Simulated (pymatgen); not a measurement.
# SrMoO₃ seen with X-rays and with neutrons

SrMoO₃ (space group I4/mcm, No. 140), a = 5.778 Å and c = 8.058 Å (computed by DFT). The two patterns below are simulations from the same structure, for Cu Kα₁ radiation (1.5406 Å) and neutrons of 1.494 Å (without magnetic scattering). The axis d doesn’t depend on the wavelength, so lines of the same planes stand at the same place.

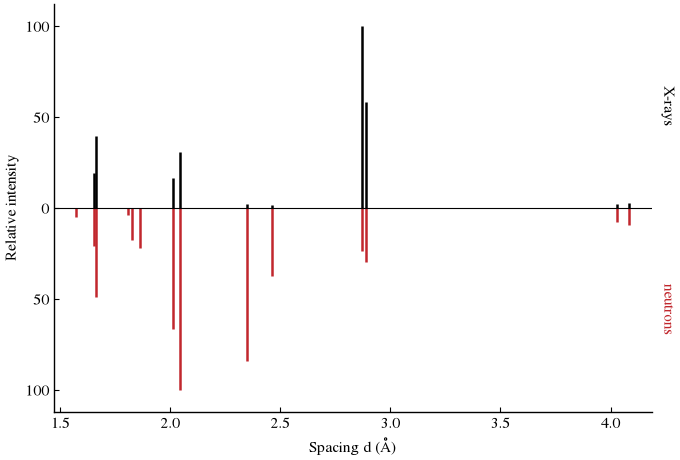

In the range that both cover, (112) (d = 2.869 Å) is the strongest line with X-rays and (220) (d = 2.043 Å) with neutrons. (202) goes from 2 % with X-rays to 84 % with neutrons. (112) goes from 100 % with X-rays to 24 % with neutrons. X-rays scatter from electrons, so Mo with 42 of them outweighs O with 8, and the atoms' scattering falls off towards small d. Neutrons scatter from nuclei, without such a fall-off, and with scattering lengths that have nothing to do with the number of electrons: 6.7 fm for Mo, 7.0 fm for Sr and 5.8 fm for O. The X-ray pattern was computed with B factors of 1.0 to 1.4 Å², the neutron pattern with the atoms at rest. Both patterns are scaled to their strongest line in the range shown; lines under about 1 % are missing. The run says nothing on whether this crystal structure is the stable one.

Run times and hardware (pymatgen, SrMoO3), all on 1 thread of Arm Neoverse V1, shared host:

| run | wall time |
| --- | --- |
| X-ray powder pattern | 1.6 s |
| neutron powder pattern | 1.4 s |
